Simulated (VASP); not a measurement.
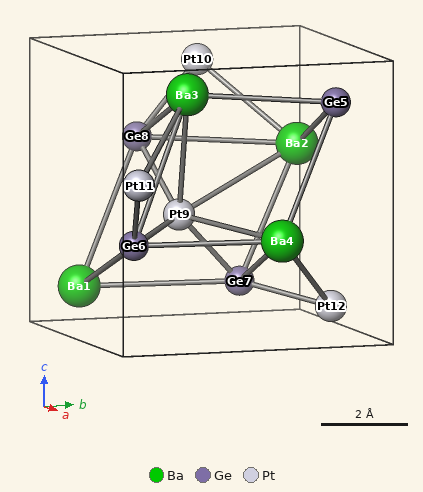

Fig. 1: The structure as given in the input (ball-and-stick view of the cell of the calculation, seen slightly off an axis; atoms are numbered from 1 in the order of the input). An atom can appear more than once, as a periodic image.

## Run report: BaGePt, geometry relaxation (part 1 of 4)

- system: BaGePt (P2₁3, 12 atoms in the cell)
- method: Kohn-Sham DFT of a periodic cell, LDA, VASP PAW LDA potentials, recommended, no spin polarisation (VASP 6.6.1)

The structure derives from an entry of the Crystallography Open Database.

INCAR
```
PREC = Accurate ; ENCUT = 600
EDIFF = 1E-7 ; ISMEAR = 1
SIGMA = 0.1 ; LREAL = False
LASPH = True ; NELM = 80
ALGO = Normal ; ISIF = 3
LWAVE = False ; LCHARG = False
GGA = CA ; IBRION = 2
NSW = 90 ; EDIFFG = -0.005
KPAR = 4
```

KPOINTS
```
regular mesh
0
Gamma
  6 6 6
```

POSCAR
```
BaGePt                                  
1.0
    6.6926453316      0.0000000000      0.0000000000
    0.0000000000      6.6926453316      0.0000000000
    0.0000000000     -0.0000000000      6.6926453316
  Ba              Ge              Pt            
     4     4     4
Direct
     0.1364078782746141    0.1364078782746141    0.1364078782746141
     0.3635921217253859    0.8635921217253858    0.6364078782746142
     0.6364078782746142    0.3635921217253859    0.8635921217253858
     0.8635921217253858    0.6364078782746142    0.3635921217253859
     0.8418936311574400    0.8418936311574400    0.8418936311574400
     0.6581063688425600    0.1581063688425599    0.3418936311574401
     0.3418936311574401    0.6581063688425600    0.1581063688425599
     0.1581063688425599    0.3418936311574401    0.6581063688425600
     0.4109651724379018    0.4109651724379018    0.4109651724379018
     0.0890348275620982    0.5890348275620981    0.9109651724379019
     0.9109651724379019    0.0890348275620982    0.5890348275620981
     0.5890348275620981    0.9109651724379019    0.0890348275620982
```

Machine: 4 threads of AMD EPYC (Zen 3), 64 GiB of memory available, shared host.

Launch command:
```bash
cat potpaw_LDA.64/Ba_sv/POTCAR potpaw_LDA.64/Ge_d/POTCAR potpaw_LDA.64/Pt/POTCAR > POTCAR
mpirun -np 4 vasp_std > vasp.out
```

OSZICAR
```
N       E                     dE             d eps       ncg     rms          rms(c)
DAV:   1     0.198625792663E+04    0.19863E+04   -0.62342E+04  5476   0.331E+03
DAV:   2     0.355673485243E+03   -0.16306E+04   -0.15527E+04  3896   0.109E+03
DAV:   3    -0.278510190791E+02   -0.38352E+03   -0.36476E+03  4350   0.259E+02
DAV:   4    -0.710601635581E+02   -0.43209E+02   -0.42206E+02  5167   0.972E+01
DAV:   5    -0.731548914818E+02   -0.20947E+01   -0.20876E+01  5744   0.184E+01    0.182E+01
DAV:   6    -0.712652318877E+02    0.18897E+01   -0.13082E+01  4864   0.122E+01    0.653E+00
DAV:   7    -0.708195539018E+02    0.44568E+00   -0.21039E+00  4487   0.589E+00    0.476E+00
DAV:   8    -0.707039643332E+02    0.11559E+00   -0.45297E-01  4920   0.260E+00    0.831E-01
DAV:   9    -0.706960396187E+02    0.79247E-02   -0.87149E-02  5120   0.142E+00    0.302E-01
DAV:  10    -0.706955340000E+02    0.50562E-03   -0.60179E-03  4936   0.299E-01    0.103E-01
DAV:  11    -0.706955980770E+02   -0.64077E-04   -0.61593E-04  5311   0.871E-02    0.336E-02
DAV:  12    -0.706955816196E+02    0.16457E-04   -0.95701E-05  4552   0.362E-02    0.182E-02
DAV:  13    -0.706955833942E+02   -0.17746E-05   -0.11549E-05  5039   0.130E-02    0.398E-03
DAV:  14    -0.706955831286E+02    0.26562E-06   -0.14121E-06  5512   0.702E-03    0.204E-03
DAV:  15    -0.706955831223E+02    0.62610E-08   -0.11892E-07  2656   0.188E-03
   1 F= -.70695583E+02 E0= -.70695019E+02  d E =-.706956E+02
       N       E                     dE             d eps       ncg     rms          rms(c)
DAV:   1    -0.706964999978E+02   -0.91687E-03   -0.17822E-02  4903   0.852E-01    0.186E-01
DAV:   2    -0.706957537500E+02    0.74625E-03   -0.31032E-03  4439   0.280E-01    0.757E-02
DAV:   3    -0.706956319560E+02    0.12179E-03   -0.25288E-04  5024   0.967E-02    0.392E-02
DAV:   4    -0.706955865663E+02    0.45390E-04   -0.13107E-04  5208   0.544E-02    0.124E-02
DAV:   5    -0.706955855754E+02    0.99089E-06   -0.14148E-05  5112   0.214E-02    0.913E-03
DAV:   6    -0.706955851138E+02    0.46161E-06   -0.16039E-06  4448   0.657E-03    0.380E-03
DAV:   7    -0.706955849936E+02    0.12013E-06   -0.69129E-07  4095   0.431E-03    0.649E-04
DAV:   8    -0.706955849854E+02    0.82728E-08   -0.64924E-08  2477   0.114E-03
   2 F= -.70695585E+02 E0= -.70695021E+02  d E =-.186303E-05
       N       E                     dE             d eps       ncg     rms          rms(c)
DAV:   1    -0.706958389495E+02   -0.25396E-03   -0.47153E-03  4850   0.438E-01    0.955E-02
DAV:   2    -0.706956416905E+02    0.19726E-03   -0.82371E-04  4380   0.144E-01    0.389E-02
DAV:   3    -0.706956094550E+02    0.32236E-04   -0.67100E-05  4984   0.497E-02    0.202E-02
DAV:   4    -0.706955974459E+02    0.12009E-04   -0.34764E-05  5143   0.280E-02    0.639E-03
DAV:   5    -0.706955971803E+02    0.26562E-06   -0.37591E-06  5120   0.110E-02    0.472E-03
DAV:   6    -0.706955970570E+02    0.12327E-06   -0.41270E-07  3367   0.337E-03    0.197E-03
DAV:   7    -0.706955970221E+02    0.34930E-07   -0.17434E-07  2586   0.232E-03
   3 F= -.70695597E+02 E0= -.70695033E+02  d E =-.138997E-04
       N       E                     dE             d eps       ncg     rms          rms(c)
DAV:   1    -0.706955990367E+02   -0.19797E-05   -0.45542E-05  4851   0.430E-02    0.940E-03
DAV:   2    -0.706955971435E+02    0.18932E-05   -0.77189E-06  4413   0.142E-02    0.371E-03
DAV:   3    -0.706955968329E+02    0.31056E-06   -0.61614E-07  3681   0.493E-03    0.194E-03
DAV:   4    -0.706955967189E+02    0.11401E-06   -0.32286E-07  3184   0.286E-03    0.596E-04
DAV:   5    -0.706955967186E+02    0.32742E-09   -0.55396E-08  2117   0.183E-03
   4 F= -.70695597E+02 E0= -.70695033E+02  d E =-.135963E-04
       N       E                     dE             d eps       ncg     rms          rms(c)
DAV:   1    -0.706955974741E+02   -0.75521E-06   -0.11083E-05  4857   0.213E-02    0.470E-03
DAV:   2    -0.706955970071E+02    0.46699E-06   -0.19592E-06  4282   0.708E-03    0.187E-03
DAV:   3    -0.706955969258E+02    0.81311E-07   -0.12471E-07  2080   0.248E-03
   5 F= -.70695597E+02 E0= -.70695033E+02  d E =-.138035E-04
       N       E                     dE             d eps       ncg     rms          rms(c)
DAV:   1    -0.706956016857E+02   -0.46786E-05   -0.16903E-03  3917   0.100E-01    0.363E-03
DAV:   2    -0.706956039230E+02   -0.22373E-05   -0.24729E-05  4767   0.200E-02    0.310E-03
DAV:   3    -0.706956038465E+02    0.76521E-07   -0.11009E-06  3933   0.347E-03    0.245E-03
DAV:   4    -0.706956036690E+02    0.17756E-06   -0.67593E-07  3246   0.234E-03    0.438E-04
DAV:   5    -0.706956036687E+02    0.24556E-09   -0.31273E-08  2179   0.875E-04
   6 F= -.70695604E+02 E0= -.70695040E+02  d E =-.674289E-05
```

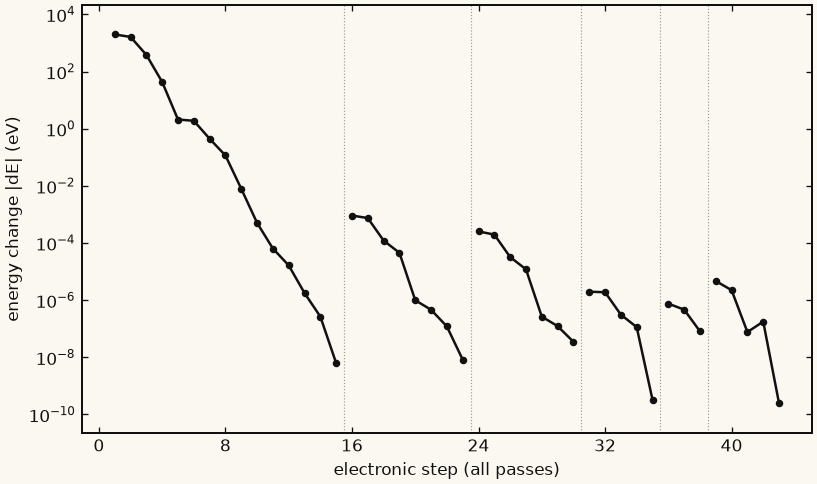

Fig. 2: Convergence of the self-consistent field: energy change |dE| against the electronic step. Each stretch between dotted lines is the SCF of one geometry step of a relaxation. The 6 ionic steps take 3 to 15 electronic steps each.

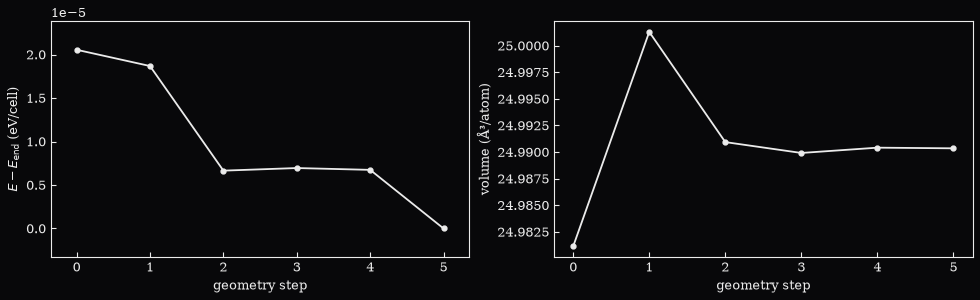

Fig. 3: Progress of the relaxation, step by step (steps are counted from 0). The energy falls by next to nothing (0.0 meV per cell of the calculation) in 5 geometry steps. The largest force component goes from 0.003 to 0.0028 eV/Å. The atoms keep their places (all moves are under 0.005 Å). The cell stays as it was. The space group stays P2_13 (No. 198). (Atoms are counted from 1 in the order of the input.)

Parts of OUTCAR
```
PREC = Accurate
   ENCUT = 600
   EDIFF = 1E-7
   ISMEAR = 1
   LREAL = False
   LASPH = True
   NELM = 80
   ISIF = 3
   GGA = CA
   IBRION = 2
   NSW = 90
   EDIFFG = -0.005

 ion  position               nearest neighbor table
   1  0.136  0.136  0.136-   9 3.18  10 3.40  11 3.40  12 3.40   5 3.41   7 3.49   8 3.49   6 3.49
                             8 3.76   6 3.76   7 3.76  11 3.97  10 3.97  12 3.97   4 4.10   2 4.10
   2  0.364  0.864  0.636-  10 3.18  12 3.40   9 3.40  11 3.40   6 3.41   5 3.49   7 3.49   8 3.49
                             7 3.76   8 3.76   5 3.76  11 3.97  12 3.97   9 3.97   4 4.10   3 4.10
   3  0.636  0.364  0.864-  11 3.18  10 3.40   9 3.40  12 3.40   7 3.41   5 3.49   8 3.49   6 3.49
                             8 3.76   6 3.76   5 3.76  12 3.97  10 3.97   9 3.97   4 4.10   2 4.10
   4  0.864  0.636  0.364-  12 3.18  11 3.40   9 3.40  10 3.40   8 3.41   5 3.49   6 3.49   7 3.49
                             6 3.76   7 3.76   5 3.76  10 3.97  11 3.97   9 3.97   3 4.10   2 4.10
   5  0.842  0.842  0.842-  10 2.41  11 2.41  12 2.41   1 3.41   2 3.49   3 3.49   4 3.49   3 3.76
                             4 3.76   2 3.76
   6  0.658  0.158  0.342-   9 2.41  11 2.41  12 2.41   2 3.41   1 3.49   4 3.49   3 3.49   4 3.76
                             3 3.76   1 3.76
   7  0.342  0.658  0.158-   9 2.41  10 2.41  12 2.41   3 3.41   1 3.49   2 3.49   4 3.49   2 3.76
                             4 3.76   1 3.76
   8  0.158  0.342  0.658-   9 2.41  10 2.41  11 2.41   4 3.41   1 3.49   3 3.49   2 3.49   3 3.76
                             2 3.76   1 3.76
   9  0.411  0.411  0.411-   6 2.41   7 2.41   8 2.41   1 3.18   2 3.40   3 3.40   4 3.40   3 3.97
                             2 3.97   4 3.97
  10  0.089  0.589  0.911-   5 2.41   7 2.41   8 2.41   2 3.18   3 3.40   1 3.40   4 3.40   1 3.97
                             4 3.97   3 3.97
  11  0.911  0.089  0.589-   5 2.41   6 2.41   8 2.41   3 3.18   4 3.40   1 3.40   2 3.40   1 3.97
                             2 3.97   4 3.97
  12  0.589  0.911  0.089-   5 2.41   6 2.41   7 2.41   4 3.18   2 3.40   1 3.40   3 3.40   1 3.97
                             3 3.97   2 3.97

  LATTYP: Found a simple cubic cell.
 ALAT       =     6.6926453316

  Lattice vectors:

 A1 = (   6.6926453316,   0.0000000000,   0.0000000000)
 A2 = (   0.0000000000,   6.6926453316,   0.0000000000)
 A3 = (   0.0000000000,   0.0000000000,   6.6926453316)

Analysis of symmetry for initial positions (statically):
=====================================================================
 Subroutine PRICEL returns:
 Original cell was already a primitive cell.

 Routine SETGRP: Setting up the symmetry group for a
 simple cubic supercell.

 Subroutine GETGRP returns: Found 12 space group operations
 (whereof  3 operations were pure point group operations)
 out of a pool of 48 trial point group operations.

The static configuration has the point symmetry C_3 .
 The point group associated with its full space group is T   .

Analysis of symmetry for dynamics (positions and initial velocities):
=====================================================================
 Subroutine PRICEL returns:
 Original cell was already a primitive cell.

 Routine SETGRP: Setting up the symmetry group for a
 simple cubic supercell.

 Subroutine GETGRP returns: Found 12 space group operations
 (whereof  3 operations were pure point group operations)
 out of a pool of 48 trial point group operations.

The dynamic configuration has the point symmetry C_3 .
 The point group associated with its full space group is T   .

 Subroutine INISYM returns: Found 12 space group operations
 (whereof  3 operations are pure point group operations),
 and found     1 'primitive' translations

----------------------------------------------------------------------------------------

                                     Primitive cell

  volume of cell :     299.7736

  direct lattice vectors                    reciprocal lattice vectors
     6.692645332  0.000000000  0.000000000     0.149417749  0.000000000  0.000000000
     0.000000000  6.692645332  0.000000000     0.000000000  0.149417749  0.000000000
     0.000000000  0.000000000  6.692645332     0.000000000  0.000000000  0.149417749

  length of vectors
     6.692645332  6.692645332  6.692645332     0.149417749  0.149417749  0.149417749

  position of ions in fractional coordinates (direct lattice)
     0.136407878  0.136407878  0.136407878
     0.363592122  0.863592122  0.636407878
     0.636407878  0.363592122  0.863592122
     0.863592122  0.636407878  0.363592122
     0.841893631  0.841893631  0.841893631
     0.658106369  0.158106369  0.341893631
     0.341893631  0.658106369  0.158106369
     0.158106369  0.341893631  0.658106369
     0.410965172  0.410965172  0.410965172
     0.089034828  0.589034828  0.910965172
     0.910965172  0.089034828  0.589034828
     0.589034828  0.910965172  0.089034828

  ion indices of the primitive-cell ions
   primitive index   ion index
                 1           1
                 2           2
                 3           3
                 4           4
                 5           5
                 6           6
                 7           7
                 8           8
                 9           9
                10          10
                11          11
                12          12

----------------------------------------------------------------------------------------

 KPOINTS: regular mesh

Automatic generation of k-mesh.
 Grid dimensions read from file:
 generate k-points for:    6    6    6

 Generating k-lattice:

  Cartesian coordinates                     Fractional coordinates (reciprocal lattice)
     0.024902958  0.000000000  0.000000000     0.166666667  0.000000000  0.000000000
     0.000000000  0.024902958  0.000000000     0.000000000  0.166666667  0.000000000
     0.000000000  0.000000000  0.024902958     0.000000000  0.000000000  0.166666667

  Length of vectors
     0.024902958  0.024902958  0.024902958

  Shift w.r.t. Gamma in fractional coordinates (k-lattice)
     0.000000000  0.000000000  0.000000000

 Subroutine IBZKPT returns following result:
 ===========================================

 Found     24 irreducible k-points:

 Following reciprocal coordinates:
            Coordinates               Weight
  0.000000  0.000000  0.000000      1.000000
  0.166667  0.000000  0.000000      6.000000
  0.333333  0.000000  0.000000      6.000000
  0.500000  0.000000  0.000000      3.000000
  0.166667  0.166667  0.000000     12.000000
  0.333333  0.166667  0.000000     12.000000
 -0.166667  0.333333  0.000000     12.000000
  0.500000  0.166667  0.000000      6.000000
 -0.166667  0.500000  0.000000      6.000000
  0.333333  0.333333  0.000000     12.000000
  0.500000  0.333333  0.000000      6.000000
 -0.333333  0.500000  0.000000      6.000000
  0.500000  0.500000  0.000000      3.000000
  0.166667  0.166667  0.166667      8.000000
  0.333333  0.166667  0.166667     24.000000
  0.500000  0.166667  0.166667     12.000000
  0.333333  0.333333  0.166667     24.000000
  0.500000  0.333333  0.166667     12.000000
 -0.333333  0.500000  0.166667     12.000000
  0.500000  0.500000  0.166667      6.000000
  0.333333  0.333333  0.333333      8.000000
  0.500000  0.333333  0.333333     12.000000
  0.500000  0.500000  0.333333      6.000000
  0.500000  0.500000  0.500000      1.000000
   k-points           NKPTS =     24   k-points in BZ     NKDIM =     24   number of bands    NBANDS=     81
   number of dos      NEDOS =    301   number of ions     NIONS =     12
   total plane-waves  NPLWV = 157464
   dimension x,y,z NGX =    54 NGY =   54 NGZ =   54
   dimension x,y,z NGXF=   108 NGYF=  108 NGZF=  108
   ions per type =               4   4   4
   NGX,Y,Z   is equivalent  to a cutoff of  13.41, 13.41, 13.41 a.u.
   NGXF,Y,Z  is equivalent  to a cutoff of  26.83, 26.83, 26.83 a.u.
 SYSTEM =  unknown system
   PREC   = accura    normal or accurate (medium, high low for compatibility)
   ISTART =      0    job   : 0-new  1-cont  2-samecut
   ICHARG =      2    charge: 1-file 2-atom 10-const
   ISPIN  =      1    spin polarized calculation?
   LNONCOLLINEAR =      F non collinear calculations
   LSORBIT =      F    spin-orbit coupling
   LASPH  =      T    aspherical Exc in radial PAW
   ENCUT  =  600.0 eV  44.10 Ry    6.64 a.u.  13.37 13.37 13.37*2*pi/ulx,y,z
   NELM   =     80;   NELMIN=  2; NELMDL= -5     # of ELM steps
   EDIFF  = 0.1E-06   stopping-criterion for ELM
   LREAL  =      F    real-space projection
   EDIFFG = -.5E-02   stopping-criterion for IOM
   NSW    =     90    number of steps for IOM
   IBRION =      2    ionic relax: 0-MD 1-quasi-New 2-CG
   NFREE  =      1    steps in history (QN), initial steepest desc. (CG)
   ISIF   =      3    stress and relaxation
   ISYM   =      2    0-nonsym 1-usesym 2-fastsym
   POTIM  = 0.5000    time-step for ionic-motion
   TEBEG  =    0.0;   TEEND  =   0.0 temperature during run
   PSTRESS=    0.0 pullay stress
   NELECT =     136.0000    total number of electrons
   NUPDOWN=      -1.0000    fix difference up-down
   EMIN   =  10.00;   EMAX   =-10.00  energy-range for DOS
   EFERMI =   0.00;   METHOD = LEGACY
   ISMEAR =     1;   SIGMA  =   0.10  broadening in eV -4-tet -1-fermi 0-gaus
   EFERMI_NEDOS =   21; number of points for ismear=-14 and -15
   IALGO  =     38    algorithm
   IMIX   =      4    mixing-type and parameters
     AMIX     =   0.40;   BMIX     =  1.00
     AMIX_MAG =   1.60;   BMIX_MAG =  1.00
  volume/ion in A,a.u.               =      24.98       168.58
  Fermi-wavevector in a.u.,A,eV,Ry     =   1.257931  2.377144 21.529712  1.582389
  Thomas-Fermi vector in A             =   2.391565
   LORBIT       =      0    0 simple, 1 ext, 2 COOP (PROOUT), +10 PAW based schemes
   GGA     = CA    functional components
   LHFCALC =     F    Hartree Fock is set to
   AEXX    =    0.0000 exact exchange contribution
   IVDW    =     0    specifies the selected vdW correction
   LEPSILON=     F    determine dielectric tensor
   LRPA    =     F    only Hartree local field effects (RPA)
 conjugate gradient relaxation of ions
 non-spin polarized calculation
 Methfessel and Paxton  Order N= 1 SIGMA  =   0.10
  energy-cutoff  :      600.00
  volume of cell :      299.77
 maximum number of plane-waves:     10068
 NGX is ok and might be reduce to    54
   NGX = 27   NGY = 27   NGZ = 27

--------------------------------------- Ionic step        1  -------------------------------------------

 number of electron     135.9999977 magnetization

 Free energy of the ion-electron system (eV)
  ---------------------------------------------------
  ext. energy  EPLUGINS =         0.00000000
  ---------------------------------------------------
  free energy    TOTEN  =       -70.69558312 eV

  energy without entropy =      -70.69388930  energy(sigma->0) =      -70.69501851

------------------------ aborting loop because EDIFF is reached ----------------------------------------
```

Time and hardware: the LDA cell relaxation behind this (12 atoms in its input) took 12 min (wall time) on 4 MPI ranks of AMD EPYC 7R13 (Zen 3). The machine was shared, so the time is rough.
